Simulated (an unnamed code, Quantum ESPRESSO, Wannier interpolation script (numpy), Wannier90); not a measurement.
# SnSb: intrinsic spin Hall effect

Wanted: a Wannier model of SnSb with spin–orbit coupling and its spin Hall conductivity.

Program: the unnamed code. Level of theory: PBE, plane waves, spinors with spin–orbit coupling; Wannier interpolation. Results are calculated unless marked as measured.

## 1. The structure

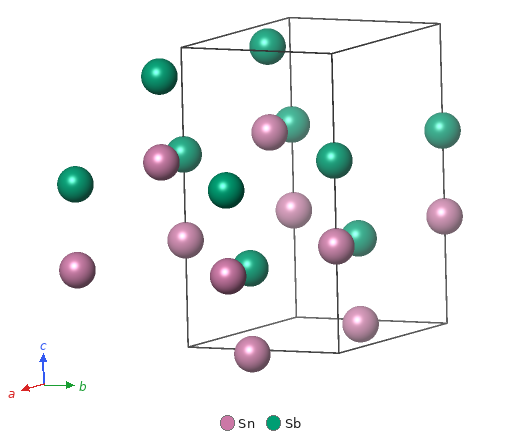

The starting structure, seen from a free direction (tin pink, antimony teal). 2×1×1 cells are drawn. This picture shows the conventional cell, with its axes. Some periodic images of atoms are drawn too.

The cell is taken from the Materials Project. The cell comes from a database of computed structures and need not be a phase that has been made.

## 2. SCF on spinors

Without spin–orbit coupling the spin Hall conductivity of a non-magnetic crystal vanishes, so the run uses two-component states. It also sets the energy scale for the windows of the Wannier step. A path through the zone is solved too, as a test for the model.

The input, input.yaml:

```yaml
crystal:
  lattice:
    - [2.545605643, 1.4697061032, 3.375765565]
    - [-2.545605643, 1.4697061032, 3.375765565]
    - [0.0, -2.9394122065, 3.375765565]
  atoms:
    - { symbol: Sn, position: [0.35674, 0.35674, 0.35674] }
    - { symbol: Sb, position: [0.64326, 0.64326, 0.64326] }
kpoints:
  mp_grid: { grid: [5, 5, 5] }
  band_path:
    path:
      - [0.0, 0.0, 0.0]
      - [0.5, 0.5, 0.5]
      - [0.7069688056, 0.2930311944, 0.5]
      - [0.5, -0.2930311944, 0.2930311944]
      - [0.5, 0.0, 0.0]
      - [0.0, 0.0, 0.0]
    npoints: 15
scf:
  occupations: { method: fermi_dirac, width: 0.05 }
  n_extra_bands: 9
  max_iter: 120
  lower_state_search: "off"
hamiltonian:
  xc: pbe
  pseudopotentials: { kind: paw_fr, paw: { folder: soft_1 } }
magnetization:
  noncollinear: true
  spin_orbit: true
output:
  write_bands: true
  eigenvalues: true
checkpoint:
  write: ck
```

The run is started by

```console
> dft run input.yaml --threads 4 --pin off --max-ram 9216MiB --backend cpu --events-out ev --progress --plain --runs-dir out
```

Numbers of over 12 decimals in the logs are rounded to 6 here.

The program printed:

```text
scf.n_extra_bands = 9 over 29 filled bands (N_el = 29.0): the run solves 38 bands
Engine: dft, aarch64-unknown-linux-gnu
Pseudopotentials: kind: paw_fr
Pseudopotential: Sn, paw, valence charge 14, recommended cutoff 420 eV (normal), soft_1/Sn.paw
Pseudopotential: Sb, paw, valence charge 15, recommended cutoff 420 eV (normal), soft_1/Sb.paw
Functional definition: PBE
  parameter kappa = 0.804
  parameter beta = 0.066725
  exchange = pbe_x(kappa = kappa, mu = beta*pi^2/3)
  correlation = pbe_c(beta = beta)
non-collinear run that drives no moment, with spin-orbit: no starting moment large enough to seed its density (crystal.atoms[].spin), no starting occupations that ask for one, no magnetisation constraint and no magnetic field, so the semilocal B_xc is pinned to zero
Crystal: 2 atoms, lattice volume = 75.778 Å³
Basis set: ecut = 420 eV, 1475 PW (Γ)
Bands: 38, of which v1, the nominal top of the filled ones, is band 29 counted from 1 (28 counted from 0)
Symmetry: 6 space group operations + 6 with time reversal
Magnetic group: BNS 160.66 (UNI 1296), of the structure as read, at distance tolerance 4.2e-5 Å
k-points: 19 of 125 (time reversal used)
Projection manifold: j_resolved (fully-relativistic pseudo-atomic orbitals)
Non-local potential: Sn, projectors of the file, resolved by j, l = 0: 2, l = 1: 4, l = 2: 4, l = 3: 2
Non-local potential: Sb, projectors of the file, resolved by j, l = 0: 2, l = 1: 4, l = 2: 4, l = 3: 2
PAW form: soft (Blöchl's): semilocal exchange-correlation on the pseudo side does not see the compensation charge
PAW one-centre angular grid: Sn, 590 points (default); XC on 96 Gauss nodes
PAW one-centre angular grid: Sb, 590 points (default); XC on 96 Gauss nodes
Initial density: superposition of atomic densities (chi_scale 0.1, normalization cell, long waves kept (reshape's long-wave potential 0.00 eV rms))
Initial wavefunctions: pseudopotential atomic-orbital guess
Functional: x = pbe(κ = 0.804, μ = 0.219515), c = pbe(β = 0.066725)
SCF iter   1: F=—  HF=-12513.211829 eV  |F-HF|=—  |Δ(HF+E_count)|=         —  Δρ=1.53e-2  dr2=1.88e-1  dr2_m=0.00e0 (ungated)  ethr=3.10e-3  |M|=0.00e0 ∫|m|=0.00e0 μB  |m|>n=0.0e0 m-floor=0.0e0 τ_xc=0.0e0  β_m=0.30  ⟨swp⟩=8.5  Hψ=3859  notcnv=0  defer=2
preconditioner: auto → Kerker (q_TF=auto, 2.325 Å⁻¹)  [metal: Δε(μ)=0.071 eV  Ē_g=8.288 eV  σ=0.050 eV  W_gap=0.33  n_scr=14 (ndim 8)  ℏωp=12.8 eV  f_vac=0.039  D(μ)=1.42/eV (n_scr^D=6)]
spin=Noncollinear: Kerker preconditioning applied to the charge; magnetization (m_x, m_y, m_z) channels mix plain (no charge-response kernel on spin).
SCF iter   2: F=—  HF=-12513.207073 eV  |F-HF|=—  |Δ(HF+E_count)|=   4.76e-3  Δρ=1.24e-2  dr2=1.32e-1  dr2_m=0.00e0 (ungated)  ethr=6.49e-4  |M|=0.00e0 ∫|m|=0.00e0 μB  |m|>n=0.0e0 m-floor=0.0e0 τ_xc=0.0e0  β_m=0.55  ⟨swp⟩=1.0  Hψ=874  notcnv=0  defer=35
SCF iter   3: F=—  HF=-12513.192637 eV  |F-HF|=—  |Δ(HF+E_count)|=   1.44e-2  Δρ=2.46e-3  dr2=1.10e-2  dr2_m=0.00e0 (ungated)  ethr=4.56e-4  |M|=0.00e0 ∫|m|=0.00e0 μB  |m|>n=0.0e0 m-floor=0.0e0 τ_xc=0.0e0  β_m=0.79  ⟨swp⟩=2.0  Hψ=790  notcnv=0  defer=38
SCF iter   4: F=—  HF=-12513.192755 eV  |F-HF|=—  |Δ(HF+E_count)|=   1.18e-4  Δρ=1.06e-3  dr2=1.90e-3  dr2_m=0.00e0 (ungated)  ethr=3.78e-5  |M|=0.00e0 ∫|m|=0.00e0 μB  |m|>n=0.0e0 m-floor=0.0e0 τ_xc=0.0e0  β_m=0.81  ⟨swp⟩=2.4  Hψ=1010  notcnv=0  defer=41
SCF iter   5: F=—  HF=-12513.193172 eV  |F-HF|=—  |Δ(HF+E_count)|=   4.18e-4  Δρ=5.25e-4  dr2=5.62e-4  dr2_m=0.00e0 (ungated)  ethr=6.55e-6  |M|=0.00e0 ∫|m|=0.00e0 μB  |m|>n=0.0e0 m-floor=0.0e0 τ_xc=0.0e0  β_m=0.91  ⟨swp⟩=2.7  Hψ=1066  notcnv=0  defer=41
SCF iter   6: F=—  HF=-12513.193632 eV  |F-HF|=—  |Δ(HF+E_count)|=   4.59e-4  Δρ=1.40e-4  dr2=1.87e-5  dr2_m=0.00e0 (ungated)  ethr=1.94e-6  |M|=0.00e0 ∫|m|=0.00e0 μB  |m|>n=0.0e0 m-floor=0.0e0 τ_xc=0.0e0  β_m=0.95  ⟨swp⟩=2.0  Hψ=860  notcnv=0  defer=41
SCF iter   7: F=—  HF=-12513.193678 eV  |F-HF|=—  |Δ(HF+E_count)|=   4.67e-5  Δρ=5.13e-5  dr2=2.98e-6  dr2_m=0.00e0 (ungated)  ethr=6.45e-8  |M|=0.00e0 ∫|m|=0.00e0 μB  |m|>n=0.0e0 m-floor=0.0e0 τ_xc=0.0e0  β_m=0.98  ⟨swp⟩=3.0  Hψ=1288  notcnv=0  defer=41
SCF iter   8: F=—  HF=-12513.193687 eV  |F-HF|=—  |Δ(HF+E_count)|=   8.15e-6  Δρ=2.09e-5  dr2=4.91e-7  dr2_m=0.00e0 (ungated)  ethr=1.03e-8  |M|=0.00e0 ∫|m|=0.00e0 μB  |m|>n=0.0e0 m-floor=0.0e0 τ_xc=0.0e0  β_m=0.99  ⟨swp⟩=2.0  Hψ=1242  notcnv=0  defer=41
SCF iter   9: F=-12513.193687 eV  HF=-12513.193687 eV  |F-HF|=5.68e-8  |Δ(HF+E_count)|=   7.32e-7  Δρ=7.63e-6  dr2=6.92e-8  dr2_m=0.00e0 (ungated)  ethr=3.45e-10  |M|=0.00e0 ∫|m|=0.00e0 μB  |m|>n=0.0e0 m-floor=0.0e0 τ_xc=0.0e0  ⟨swp⟩=9.4  Hψ=2565  notcnv=0
SCF 1 converged in 9 iterations: F = -12513.193687 eV  dr2 = 6.92e-8
  greatest PAW one-centre occupation: 0.995 electrons in one spin orbital (limit 2), on the Sb atom at site 1 (counted from 0), in its partial waves of l = 2
NSCF: frozen V_eff on 76 k-points
SCF converged after 9 iterations
Magnetization: |M| = 0.0000 μB,  M = (+0.0000, +0.0000, +0.0000) μB
Absolute magnetization: 0.0000 μB (∫|m|)
  site 0: m = (+0.0000, +0.0000, +0.0000) μB, |m| = 0.0000 μB  (R = 1.20 Å)
  site 1: m = (+0.0000, +0.0000, +0.0000) μB, |m| = 0.0000 μB  (R = 1.20 Å)
Free energy (F): -12513.193687 eV
Harris-Foulkes:  -12513.193687 eV  (|F-HF|=5.68e-8)
Internal energy: -12513.182244 eV  (E = F + TS)
E sigma→0 (E₀):  -12513.187966 eV
Entropy (-TS):   -0.011443 eV (-5.721 meV/atom)
Fermi energy:    7.081419 eV
--- Per-component energies (eV) ---
  E_band       = -344.984208
  E_kinetic    = 328.999639
  E_local      = -3213.090565  (includes V_loc(G=0)·N_el)
  E_nonlocal   = 536.078250
  E_hartree    = 1427.160630
  E_xc         = -223.303088
  E_vxc        = -169.048217  (∫ρ·V_xc dr)
  E_paw        = -8918.929232  (= ΣΔE_a)
  E_vpaw       = -682.248585  (= ΣTr[D̂ρ^β])
  E_aug_tail   = 0.000439  (compensation charges beyond the density's cutoff)
  E_ewald      = -2450.098319
  E_smearing   = -0.011443  (= −TS)
  E_closure    = 0.000000  (closes the sum)
  Σ components = -12513.193687   (vs F -12513.193687, Δ=0.00e0)
--- Band table (eV; the first three rows and the last of 19) ---
  k-point 0: bands = [... 25 lower, 5.3262, 5.8485, 5.8485, 6.7563, 6.7563, 8.1646, 8.1646, 8.5165, ... 5 higher]
  k-point 1: bands = [... 25 lower, 5.3200, 5.9232, 6.0318, 6.3979, 6.5358, 8.8261, 8.8739, 9.0832, ... 5 higher]
  k-point 2: bands = [... 25 lower, 5.0477, 5.8020, 5.8551, 6.2321, 6.2978, 9.4230, 9.4247, 9.8551, ... 5 higher]
  k-point 18: bands = [... 25 lower, 3.4885, 4.3111, 4.3323, 5.9104, 5.9626, 8.7744, 8.7859, 9.5499, ... 5 higher]
```

It took 12 s on 4 threads of Arm Neoverse V1, shared host; peak memory 0.58 GiB; 45 s of CPU time.

Reading the cycles: dr2 is the Hartree energy of the density residual (eV), the measure of convergence; HF is the Harris–Foulkes estimate of the energy, which meets the free energy F at convergence.

Read from the output:

```yaml
fermi_energy: 7.081 eV
```

The run, held to time reversal, converged; its Fermi energy lies at 7.08 eV on this program's zero.

## 3. Overlaps and projections

Hall sums need up to millions of k-points, far too many to solve directly. Wannier functions carry the Hamiltonian from a coarse mesh to any point. States in the frozen window are kept exactly on the mesh, and the wide outer window gives the s and p orbitals states to project on.

Trial orbitals: Sn 5s, Sn 5p, Sb 5s and Sb 5p (16 spinor functions). The windows are counted from the Fermi energy of the run before: outer to 10.8 eV above it, frozen to 1.8 eV.

input.yaml, the sections that differ from step 2:

```yaml
kpoints:
  mp_grid: { grid: [5, 5, 5] }
checkpoint:
  read: ck
output:
  wannier:
    kmesh: [4, 4, 4]
    projections:
      - { species: Sn, l: s, shell: 5 }
      - { species: Sn, l: p, shell: 5 }
      - { species: Sb, l: s, shell: 5 }
      - { species: Sb, l: p, shell: 5 }
    seedname: w
    disentanglement: { window: [-4.19, 17.9], frozen_window: [-4.19, 8.88] }
# crystal, scf, hamiltonian, magnetization: as in step 2
```

The program printed:

```text
[...]
Crystal: 2 atoms, lattice volume = 75.778 Å³
Basis set: ecut = 420 eV, 1475 PW (Γ)
Bands: 38, of which v1, the nominal top of the filled ones, is band 29 counted from 1 (28 counted from 0)
Symmetry: 6 space group operations + 6 with time reversal
[...]
k-points: 19 of 125 (time reversal used)
Projection manifold: j_resolved (fully-relativistic pseudo-atomic orbitals)
[...]
Stability of the state it starts from, as read at its close in the noncollinear treatment: not read negative (Ritz values of 1 − χ₀K, real part plus size of imaginary part, from 0.86 to 0.96, by its mixing steps under the symmetry group of the SCF that read it)
[...]
iter 1 solved again at ethr=4.12e-7 eV; its pass at ethr=3.10e-3 eV (dr2=1.20e-4 eV) is discarded
SCF iter   1: F=—  HF=-12513.193687 eV  |F-HF|=—  |Δ(HF+E_count)|=         —  Δρ=7.61e-6  dr2=6.98e-8  dr2_m=0.00e0 (ungated)  ethr=4.12e-7  |M|=0.00e0 ∫|m|=0.00e0 μB  |m|>n=0.0e0 m-floor=0.0e0 τ_xc=0.0e0  β_m=0.30  ⟨swp⟩=3.1  Hψ=5912  notcnv=0
eigensolver tolerance schedule: the retry pair's looser diagonalisation over-reported the residual by 1712.48 of it (diagonalisation noise at 0.30 of the residual, at the tolerance the schedule requests for it); recorded, not acted on — ethr = c·dr2/N_el stays at c = 1.0e-1
[...]
SCF iter   2: F=—  HF=-12513.193687 eV  |F-HF|=—  |Δ(HF+E_count)|=   6.95e-7  Δρ=6.31e-6  dr2=5.05e-8  dr2_m=0.00e0 (ungated)  ethr=2.41e-10  |M|=0.00e0 ∫|m|=0.00e0 μB  |m|>n=0.0e0 m-floor=0.0e0 τ_xc=0.0e0  β_m=0.65  ⟨swp⟩=7.1  Hψ=2720  notcnv=0
SCF iter   3: F=-12513.193687 eV  HF=-12513.193687 eV  |F-HF|=8.51e-9  |Δ(HF+E_count)|=   4.43e-8  Δρ=3.13e-6  dr2=1.41e-8  dr2_m=0.00e0 (ungated)  ethr=1.74e-10  |M|=0.00e0 ∫|m|=0.00e0 μB  |m|>n=0.0e0 m-floor=0.0e0 τ_xc=0.0e0  ⟨swp⟩=1.0  Hψ=1667  notcnv=0
SCF 1 converged in 3 iterations: F = -12513.193687 eV  dr2 = 1.41e-8
[...]
NSCF: frozen V_eff on 15 k-points
WARN: eigensolver did not converge in 12 slots of this pass, the one above among them; of largest residual over every band (k=2): 2 band(s) unlocked (lowest unlocked band 36, counted from 0; max residual 2.57e-3 eV among the unlocked bands, 2.57e-3 eV over every band); of lowest unlocked band (k=1): band 36
the Wannier pass solved 15 of the 64 points of its mesh, and has the states at the others by symmetry: states obtained by the crystal's operations at points that were solved too leave a residual of 1.91e-13 eV (read by the count's bands and the next), within 5.56e-6 eV
[...]
SCF converged after 3 iterations
Magnetization: |M| = 0.0000 μB,  M = (+0.0000, +0.0000, +0.0000) μB
Absolute magnetization: 0.0000 μB (∫|m|)
  site 0: m = (+0.0000, +0.0000, +0.0000) μB, |m| = 0.0000 μB  (R = 1.20 Å)
  site 1: m = (+0.0000, +0.0000, +0.0000) μB, |m| = 0.0000 μB  (R = 1.20 Å)
Free energy (F): -12513.193687 eV
[...]
Internal energy: -12513.182244 eV  (E = F + TS)
E sigma→0 (E₀):  -12513.187966 eV
Entropy (-TS):   -0.011443 eV (-5.722 meV/atom)
Fermi energy:    7.081400 eV
[...]
--- Band table (eV; the first three rows and the last of 19) ---
  k-point 0: bands = [... 25 lower, 5.3262, 5.8485, 5.8485, 6.7563, 6.7563, 8.1646, 8.1646, 8.5165, ... 5 higher]
  k-point 1: bands = [... 25 lower, 5.3200, 5.9232, 6.0318, 6.3979, 6.5358, 8.8261, 8.8739, 9.0832, ... 5 higher]
  k-point 2: bands = [... 25 lower, 5.0477, 5.8020, 5.8551, 6.2321, 6.2978, 9.4230, 9.4247, 9.8551, ... 5 higher]
  k-point 18: bands = [... 25 lower, 3.4885, 4.3111, 4.3322, 5.9104, 5.9625, 8.7744, 8.7859, 9.5499, ... 5 higher]
```

It took 19 s on 4 threads; peak memory 0.54 GiB; 70 s of CPU time.

The run warns that some states missed the solver's threshold; the test on the path below shows whether that reached the model.

The run wrote the overlaps, projections and energies for the next step.

[end of part 1 of 2]

[Logs and program files are shortened in this print: banners, set-up blocks, solver, clock and traceback lines can be left out without a mark of their own.]

[Logs are printed without paths, hosts, clocks, repeated set-up lines and the standing remarks that a program may print on its own settings, such as how far it seeks lower states.]

[Hosts, paths, dates, database ids (printed as entryN), source tags and the programs' standing remarks are cut or masked in the printed files.]

[Where a cell is said to come from a database of computed structures, the database is the Materials Project.]

[Lattice constants of own cells that a recipe calls measured were typed without a cited source.]

[This study's Quantum ESPRESSO runs used version 7.5.]
